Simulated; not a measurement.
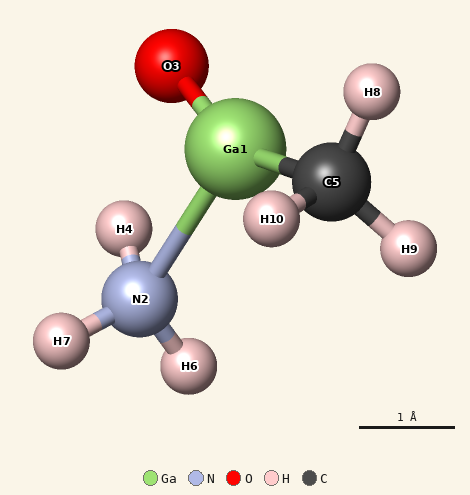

Figure 1. The structure as given in the input (ball-and-stick view, seen at a tilt; atoms are numbered from 1 in the order of the input). Sticks mark near contacts.

## Geometry relaxation of CH6GaNO

CH6GaNO, computed with RKS PBE0-D4/def2-TZVP.

The geometry is a transition state displaced along its imaginary mode. The reaction was set up to form N2–H4 and to break Ga1–N2 and O3–H4 (atoms counted from 1 in the order of the input); sticks are drawn by distance alone. Figures and captions count atoms from 1; the log counts them from 0 in places.

### Input
```yaml
crystal:
  periodic: [false, false, false]
  atoms:
    - {symbol: Ga, position_ang: [-0.302028, -0.614452, -0.319639]}
    - {symbol: N, position_ang: [-0.309773, 1.450347, -0.904170]}
    - {symbol: O, position_ang: [-1.192755, -0.729051, -1.733847]}
    - {symbol: H, position_ang: [-0.769847, 1.016317, -1.531895]}
    - {symbol: C, position_ang: [0.596926, -1.193959, 1.298955]}
    - {symbol: H, position_ang: [-0.849909, 2.140766, -0.388817]}
    - {symbol: H, position_ang: [0.534476, 1.906305, -1.240142]}
    - {symbol: H, position_ang: [0.445470, -2.271725, 1.379782]}
    - {symbol: H, position_ang: [0.181120, -0.712831, 2.183590]}
    - {symbol: H, position_ang: [1.666419, -0.991517, 1.256183]}
basis:
  gaussian: {orbitals: def2-TZVP}
hamiltonian: {xc: pbe0, dispersion: d4}
relax: {f_tol: 0.005, max_steps: 200}
```

Command:
```bash
dft run in.yaml --threads 4 --pin off --events-out ev --progress --plain --max-ram 9574MiB
```

### What the program printed
```
Functional definition: PBE0
  name "PBE0"
  cite "Adamo & Barone, J. Chem. Phys. 110, 6158 (1999) doi:10.1063/1.478522"
  cite "Perdew, Burke & Ernzerhof, Phys. Rev. Lett. 77, 3865 (1996) doi:10.1103/PhysRevLett.77.3865"
  parent pbe
  parameter a = 0.25
  parameter kappa = 0.804
  parameter beta = 0.06672455060314922
  exchange = (1 - a)*pbe_x(kappa = kappa, mu = beta*pi^2/3) + a*exact_x
  correlation = pbe_c(beta = beta)
1163 factors; their error is unknown
mean field evaluation 1: about -57020.7201 eV, gradient 9.9e1 eV
mean field evaluation 2: about -56892.3321 eV, gradient 2.0e2 eV
mean field evaluation 4: about -57037.6138 eV, gradient 2.1e1 eV
mean field evaluation 8: about -57038.8670 eV, gradient 2.7e-1 eV
mean field evaluation 16: about -57039.0494 eV, gradient 3.1e-3 eV
mean field -57039.04941808 eV, -2096.1464036582 hartree, gradient 3.8e-5 eV, S^2 0.000000; 0 other end points of the search recorded, 0 dependent functions left out
the calculation of the forces begins
reference -57039.04944908 eV, -2096.1464047974 hartree; 29, 29 occupied and 148, 148 virtual orbitals, 1163 factors
relax step   1: F+E_penalty+E_count = -57039.19084064 eV  Δ(F+E_penalty+E_count) = +0.000e0 eV  max|allowed force component| = 6.892e0 eV/Å  Δτ_max = 0.0000 Å  (30 SCF iters, accepted)
these checks for a lower state are left out or cut short: starts, cluster_reference, orbital_swaps, neighbouring_geometries, increment
1163 factors; their error is unknown
mean field -57039.70502657 eV, -2096.1704968258 hartree, gradient 8.1e-6 eV, S^2 0.000000; 0 other end points of the search recorded, 0 dependent functions left out
the calculation of the forces begins
reference -57039.70505767 eV, -2096.1704979685 hartree; 29, 29 occupied and 148, 148 virtual orbitals, 1163 factors
relax step   2: F+E_penalty+E_count = -57039.84571575 eV  Δ(F+E_penalty+E_count) = -6.549e-1 eV  max|allowed force component| = 1.287e0 eV/Å  Δτ_max = 0.1572 Å  (31 SCF iters, accepted)
these checks for a lower state are left out or cut short: starts, cluster_reference, orbital_swaps, neighbouring_geometries, increment
1163 factors; their error is unknown
mean field evaluation 32: about -57039.7421 eV, gradient 7.9e-6 eV
mean field -57039.74205405 eV, -2096.1718575605 hartree, gradient 7.9e-6 eV, S^2 0.000000; 0 other end points of the search recorded, 0 dependent functions left out
the calculation of the forces begins
reference -57039.74208503 eV, -2096.1718586990 hartree; 29, 29 occupied and 148, 148 virtual orbitals, 1163 factors
relax step   3: F+E_penalty+E_count = -57039.88304128 eV  Δ(F+E_penalty+E_count) = -3.733e-2 eV  max|allowed force component| = 5.935e-1 eV/Å  Δτ_max = 0.1238 Å  (33 SCF iters, accepted)
these checks for a lower state are left out or cut short: starts, cluster_reference, orbital_swaps, neighbouring_geometries, increment
1163 factors; their error is unknown
mean field -57039.76123007 eV, -2096.1725622662 hartree, gradient 8.8e-6 eV, S^2 0.000000; 0 other end points of the search recorded, 0 dependent functions left out
the calculation of the forces begins
reference -57039.76126102 eV, -2096.1725634035 hartree; 29, 29 occupied and 148, 148 virtual orbitals, 1163 factors
relax step   4: F+E_penalty+E_count = -57039.90269483 eV  Δ(F+E_penalty+E_count) = -1.965e-2 eV  max|allowed force component| = 3.517e-1 eV/Å  Δτ_max = 0.0646 Å  (33 SCF iters, accepted)
these checks for a lower state are left out or cut short: starts, cluster_reference, orbital_swaps, neighbouring_geometries, increment
1163 factors; their error is unknown
mean field -57039.77017911 eV, -2096.1728911374 hartree, gradient 2.3e-5 eV, S^2 0.000000; 0 other end points of the search recorded, 0 dependent functions left out
the calculation of the forces begins
reference -57039.77021002 eV, -2096.1728922735 hartree; 29, 29 occupied and 148, 148 virtual orbitals, 1163 factors
relax step   5: F+E_penalty+E_count = -57039.91178150 eV  Δ(F+E_penalty+E_count) = -9.087e-3 eV  max|allowed force component| = 2.613e-1 eV/Å  Δτ_max = 0.0488 Å  (31 SCF iters, accepted)
these checks for a lower state are left out or cut short: starts, cluster_reference, orbital_swaps, neighbouring_geometries, increment
1163 factors; their error is unknown
mean field -57039.77114289 eV, -2096.1729265555 hartree, gradient 1.0e-5 eV, S^2 0.000000; 0 other end points of the search recorded, 0 dependent functions left out
the calculation of the forces begins
reference -57039.77117376 eV, -2096.1729276903 hartree; 29, 29 occupied and 148, 148 virtual orbitals, 1163 factors
relax step   6: F+E_penalty+E_count = -57039.91295404 eV  Δ(F+E_penalty+E_count) = -1.173e-3 eV  max|allowed force component| = 2.027e-1 eV/Å  Δτ_max = 0.0587 Å  (32 SCF iters, accepted)
these checks for a lower state are left out or cut short: starts, cluster_reference, orbital_swaps, neighbouring_geometries, increment
1163 factors; their error is unknown
mean field -57039.77514245 eV, -2096.1730735369 hartree, gradient 8.6e-6 eV, S^2 0.000000; 0 other end points of the search recorded, 0 dependent functions left out
the calculation of the forces begins
reference -57039.77517333 eV, -2096.1730746717 hartree; 29, 29 occupied and 148, 148 virtual orbitals, 1163 factors
relax step   7: F+E_penalty+E_count = -57039.91737195 eV  Δ(F+E_penalty+E_count) = -4.418e-3 eV  max|allowed force component| = 2.423e-2 eV/Å  Δτ_max = 0.0507 Å  (33 SCF iters, accepted)
these checks for a lower state are left out or cut short: starts, cluster_reference, orbital_swaps, neighbouring_geometries, increment
1163 factors; their error is unknown
mean field evaluation 64: about -57039.7752 eV, gradient 3.3e-1 eV
mean field -57039.77534739 eV, -2096.1730810681 hartree, gradient 1.1e-5 eV, S^2 0.000000; 0 other end points of the search recorded, 0 dependent functions left out
the calculation of the forces begins
reference -57039.77537825 eV, -2096.1730822024 hartree; 29, 29 occupied and 148, 148 virtual orbitals, 1163 factors
relax step   8: F+E_penalty+E_count = -57039.91757334 eV  Δ(F+E_penalty+E_count) = -2.014e-4 eV  max|allowed force component| = 1.049e-2 eV/Å  Δτ_max = 0.0155 Å  (33 SCF iters, accepted)
these checks for a lower state are left out or cut short: starts, cluster_reference, orbital_swaps, neighbouring_geometries, increment
1163 factors; their error is unknown
mean field -57039.77538611 eV, -2096.1730824912 hartree, gradient 1.2e-5 eV, S^2 0.000000; 0 other end points of the search recorded, 0 dependent functions left out
the calculation of the forces begins
reference -57039.77541698 eV, -2096.1730836257 hartree; 29, 29 occupied and 148, 148 virtual orbitals, 1163 factors
relax step   9: F+E_penalty+E_count = -57039.91758137 eV  Δ(F+E_penalty+E_count) = -8.027e-6 eV  max|allowed force component| = 3.234e-3 eV/Å  Δτ_max = 0.0016 Å  (34 SCF iters, accepted)
1163 factors; their error is unknown
mean field evaluation 96: about -57039.7754 eV, gradient 6.4e-3 eV
```

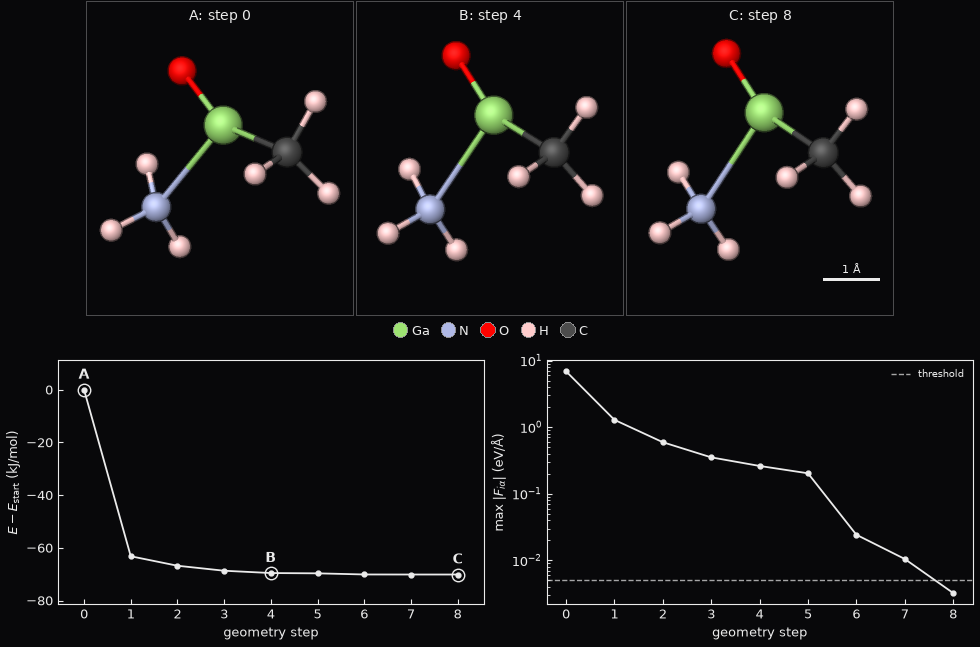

Figure 2. Frames of the relaxation (ball-and-stick view, seen at a tilt) above the curves, on which the letters mark them (the first geometry is step 0 here and step 1 in the log).

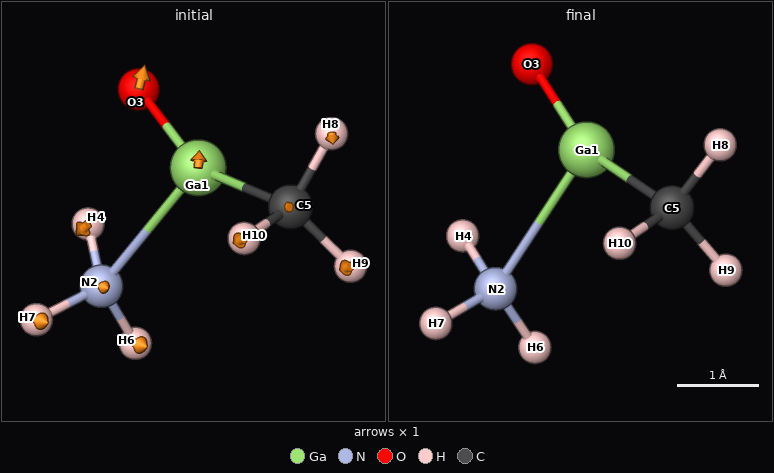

Figure 3. Before (left) and after (right) the relaxation, at one scale (ball-and-stick view, seen at a tilt). The orange arrows give the displacements, at true length. The energy falls by 70.1 kJ/mol in 8 geometry steps. Largest force component: 6.9 eV/Å at the start, 0.0032 eV/Å at the end. The atom that moves furthest after the best rigid fit is O3 (0.32 Å). Largest moves by element: O 0.32 Å, H 0.26 Å, Ga 0.23 Å, N 0.15 Å, C 0.10 Å. Distances before and after: N2–H4 0.891 → 1.021 Å, Ga1–N2 2.146 → 2.228 Å. Among the angles that change: N2–Ga1–C5 121.1° → 105.8°, Ga1–N2–H4 74.0° → 87.2°, N2–Ga1–O3 80.4° → 92.3°. (Atoms are counted from 1 in the order of the input.)

```
mean field -57039.77538611 eV, -2096.1730824912 hartree, gradient 1.2e-5 eV, S^2 0.000000; 1 other end points of the search recorded, 0 dependent functions left out
the calculation of the forces begins
reference -57039.77541698 eV, -2096.1730836257 hartree; 29, 29 occupied and 148, 148 virtual orbitals, 1163 factors
Total energy: -57039.91761224 eV, -2096.1783092050 hartree
Atom 0 at    -0.399627    -0.792258    -0.426241 Å, force    -0.001329     0.001157    -0.003225 eV/Å
Atom 1 at    -0.243172     1.400870    -0.784072 Å, force     0.000863     0.000380     0.000945 eV/Å
Atom 2 at    -1.297931    -1.023360    -1.817948 Å, force     0.000410     0.000007     0.001293 eV/Å
Atom 3 at    -0.792139     1.250302    -1.632186 Å, force     0.000532    -0.000192     0.000690 eV/Å
Atom 4 at     0.562581    -1.129660     1.226264 Å, force     0.000887    -0.003234     0.002426 eV/Å
Atom 5 at    -0.734514     2.049677    -0.179644 Å, force     0.001877    -0.001073    -0.001696 eV/Å
Atom 6 at     0.649459     1.811821    -1.033154 Å, force    -0.002764    -0.000426     0.000950 eV/Å
Atom 7 at     0.531976    -2.187879     1.486198 Å, force    -0.000107     0.001804    -0.000887 eV/Å
Atom 8 at     0.118140    -0.554862     2.041022 Å, force    -0.000382     0.000667    -0.000111 eV/Å
Atom 9 at     1.605326    -0.824451     1.119761 Å, force     0.000013     0.000910    -0.000385 eV/Å
Dipole moment:     0.629276     0.934287     0.759436 e Å
```

### Trajectory as extended XYZ (Å, eV, eV/Å), 9 frames, from step=1 to step=9
```
10
Properties=species:S:1:pos:R:3:forces:R:3 step=1 energy=-57039.19084
Ga   -0.3020   -0.6145   -0.3196    0.1092  -0.4249   0.2954
N    -0.3098    1.4503   -0.9042    5.0954   5.0967   6.8923
O    -1.1928   -0.7291   -1.7338   -0.3445  -0.7809  -0.3423
H    -0.7698    1.0163   -1.5319   -4.6567  -3.5756  -6.5840
C     0.5969   -1.1940    1.2990   -0.0543  -0.0070  -0.0740
H    -0.8499    2.1408   -0.3888   -0.0145  -0.2100  -0.1862
H     0.5345    1.9063   -1.2401   -0.1995  -0.1740  -0.0728
H     0.4455   -2.2717    1.3798    0.0407   0.0083   0.0623
H     0.1811   -0.7128    2.1836   -0.0172   0.0383   0.0196
H     1.6664   -0.9915    1.2562    0.0414   0.0289  -0.0103
10
Properties=species:S:1:pos:R:3:forces:R:3 step=2 energy=-57039.84572
Ga   -0.3369   -0.6689   -0.3610   -0.0471  -0.2887   0.0024
N    -0.2746    1.4644   -0.8510    0.8668   0.4712   1.2869
O    -1.2384   -0.8757   -1.7670    0.0575   0.0083   0.0917
H    -0.8057    1.0539   -1.6002   -0.6440  -0.0106  -1.0462
C     0.5838   -1.1733    1.2720   -0.0132  -0.0532   0.0001
H    -0.7939    2.1406   -0.3026   -0.1513  -0.1213  -0.1480
H     0.5865    1.9065   -1.1518   -0.0928  -0.1305  -0.1851
H     0.4707   -2.2517    1.4143    0.0284   0.0990   0.0163
H     0.1615   -0.6585    2.1363   -0.0039   0.0125  -0.0091
H     1.6472   -0.9370    1.2111   -0.0004   0.0133  -0.0089
10
Properties=species:S:1:pos:R:3:forces:R:3 step=3 energy=-57039.88304
Ga   -0.3525   -0.7120   -0.3739   -0.1502  -0.0183  -0.2404
N    -0.2720    1.4382   -0.8396   -0.1210  -0.1649  -0.1463
O    -1.2523   -0.8960   -1.7834    0.0313  -0.1192   0.0849
H    -0.8346    1.1497   -1.6732    0.4107   0.2544   0.5935
C     0.5818   -1.1668    1.2671    0.0052  -0.0150   0.0140
H    -0.7700    2.0978   -0.2537   -0.1340  -0.0021  -0.1061
H     0.6093    1.8631   -1.1027   -0.0369  -0.0189  -0.1674
H     0.4972   -2.2408    1.4528    0.0128   0.0986  -0.0084
H     0.1540   -0.6279    2.1149   -0.0024  -0.0090  -0.0160
H     1.6391   -0.9050    1.1918   -0.0155  -0.0057  -0.0079
10
Properties=species:S:1:pos:R:3:forces:R:3 step=4 energy=-57039.90269
Ga   -0.3721   -0.7357   -0.3989   -0.0758  -0.1285  -0.0878
N    -0.2502    1.4295   -0.8019   -0.1957  -0.1826  -0.2652
O    -1.2735   -0.9546   -1.8007    0.1047   0.0729   0.1502
H    -0.8093    1.1471   -1.6317    0.2685   0.3003   0.3517
C     0.5724   -1.1490    1.2470   -0.0013  -0.0350   0.0078
H    -0.7591    2.0958   -0.2329   -0.0833  -0.0336  -0.0481
H     0.6228    1.8602   -1.0833   -0.0150  -0.0451  -0.0911
H     0.5029   -2.2185    1.4548    0.0147   0.0472   0.0094
H     0.1401   -0.5992    2.0852   -0.0045   0.0013  -0.0160
H     1.6260   -0.8755    1.1624   -0.0122   0.0030  -0.0109
10
Properties=species:S:1:pos:R:3:forces:R:3 step=5 energy=-57039.91178
Ga   -0.3809   -0.7540   -0.4079   -0.0471  -0.1004  -0.0486
N    -0.2486    1.4229   -0.7978   -0.1393  -0.1154  -0.1930
O    -1.2812   -0.9908   -1.8026    0.0550   0.0607   0.0727
H    -0.8047    1.1954   -1.6377    0.1903   0.1701   0.2613
C     0.5691   -1.1443    1.2404    0.0051   0.0000   0.0082
H    -0.7510    2.0820   -0.2140   -0.0413  -0.0234  -0.0390
H     0.6328    1.8459   -1.0659   -0.0222  -0.0265  -0.0513
H     0.5124   -2.2100    1.4667    0.0024   0.0261  -0.0040
H     0.1330   -0.5857    2.0707    0.0022   0.0035  -0.0054
H     1.6194   -0.8611    1.1482   -0.0051   0.0052  -0.0008
10
Properties=species:S:1:pos:R:3:forces:R:3 step=6 energy=-57039.91295
Ga   -0.3969   -0.8095   -0.4186   -0.0095   0.2027  -0.0695
N    -0.2448    1.4127   -0.7894   -0.0742  -0.1367  -0.0832
O    -1.2923   -0.9889   -1.8199    0.0027  -0.0697   0.0233
H    -0.7978    1.2237   -1.6340    0.1209   0.0609   0.1788
C     0.5657   -1.1350    1.2324    0.0080  -0.0810   0.0340
H    -0.7412    2.0644   -0.1932   -0.0230   0.0074  -0.0239
H     0.6430    1.8281   -1.0462   -0.0100   0.0047  -0.0324
H     0.5289   -2.1943    1.4872    0.0156  -0.0114   0.0280
H     0.1246   -0.5638    2.0514   -0.0191   0.0123  -0.0259
H     1.6109   -0.8373    1.1302   -0.0114   0.0109  -0.0293
10
Properties=species:S:1:pos:R:3:forces:R:3 step=7 energy=-57039.91737
Ga   -0.4014   -0.7945   -0.4290    0.0038  -0.0103   0.0074
N    -0.2424    1.3999   -0.7823    0.0019   0.0065   0.0022
O    -1.2997   -1.0390   -1.8175   -0.0069   0.0133  -0.0139
H    -0.7901    1.2638   -1.6323   -0.0174  -0.0172  -0.0242
C     0.5615   -1.1272    1.2237    0.0045  -0.0088   0.0094
H    -0.7328    2.0461   -0.1740    0.0180  -0.0010   0.0018
H     0.6523    1.8085   -1.0282   -0.0063   0.0028   0.0165
H     0.5319   -2.1849    1.4871   -0.0018   0.0099  -0.0059
H     0.1167   -0.5506    2.0369    0.0038   0.0019   0.0027
H     1.6041   -0.8219    1.1155    0.0004   0.0029   0.0041
10
Properties=species:S:1:pos:R:3:forces:R:3 step=8 energy=-57039.91757
Ga   -0.3994   -0.7913   -0.4264   -0.0011  -0.0015  -0.0018
N    -0.2433    1.4002   -0.7838   -0.0039  -0.0001  -0.0062
O    -1.2977   -1.0236   -1.8179   -0.0009  -0.0001  -0.0009
H    -0.7920    1.2504   -1.6322    0.0008  -0.0010   0.0014
C     0.5626   -1.1288    1.2260    0.0012  -0.0105   0.0049
H    -0.7348    2.0486   -0.1793    0.0007   0.0030   0.0026
H     0.6493    1.8110   -1.0326    0.0028   0.0028   0.0011
H     0.5308   -2.1873    1.4852    0.0013   0.0044   0.0005
H     0.1187   -0.5542    2.0412   -0.0007   0.0013  -0.0008
H     1.6058   -0.8249    1.1198   -0.0003   0.0016  -0.0010
10
Properties=species:S:1:pos:R:3:forces:R:3 step=9 energy=-57039.91758
Ga   -0.3996   -0.7923   -0.4262   -0.0013   0.0012  -0.0032
N    -0.2432    1.4009   -0.7841    0.0009   0.0004   0.0009
O    -1.2979   -1.0234   -1.8179    0.0004   0.0000   0.0013
H    -0.7921    1.2503   -1.6322    0.0005  -0.0002   0.0007
C     0.5626   -1.1297    1.2263    0.0009  -0.0032   0.0024
H    -0.7345    2.0497   -0.1796    0.0019  -0.0011  -0.0017
H     0.6495    1.8118   -1.0332   -0.0028  -0.0004   0.0009
H     0.5320   -2.1879    1.4862   -0.0001   0.0018  -0.0009
H     0.1181   -0.5549    2.0410   -0.0004   0.0007  -0.0001
H     1.6053   -0.8245    1.1198    0.0000   0.0009  -0.0004
```

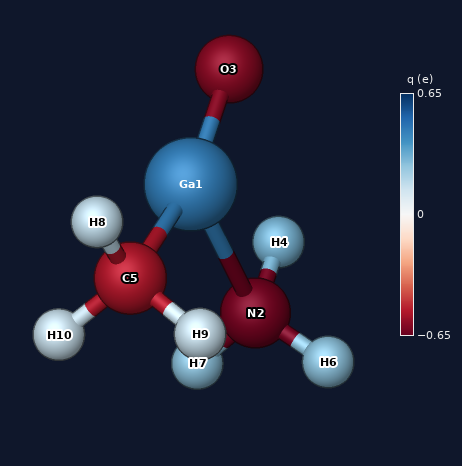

Figure 4. Mulliken charges, as the colour of each atom (ball-and-stick view, seen at an oblique angle; atoms are numbered from 1 in the order of the input). By element: Ga +0.45, N −0.62, O −0.59, H +0.14 to +0.30 and C −0.52 e.

### Summary

```tsv
quantity	value
outcome	converged
total energy	−57039.9176 eV
mean-field energy	−57039.7754 eV
dispersion energy	−0.1422 eV
SCF solution under orbital rotations	stable
largest force (length of the vector) at the end	0.004 eV/Å
dipole moment	6.53 D
hardware	4 threads of Arm Neoverse V1, 23 GiB of memory available, shared host
wall time	29 s (CPU time 1.8 min)
peak memory	0.43 GiB
```
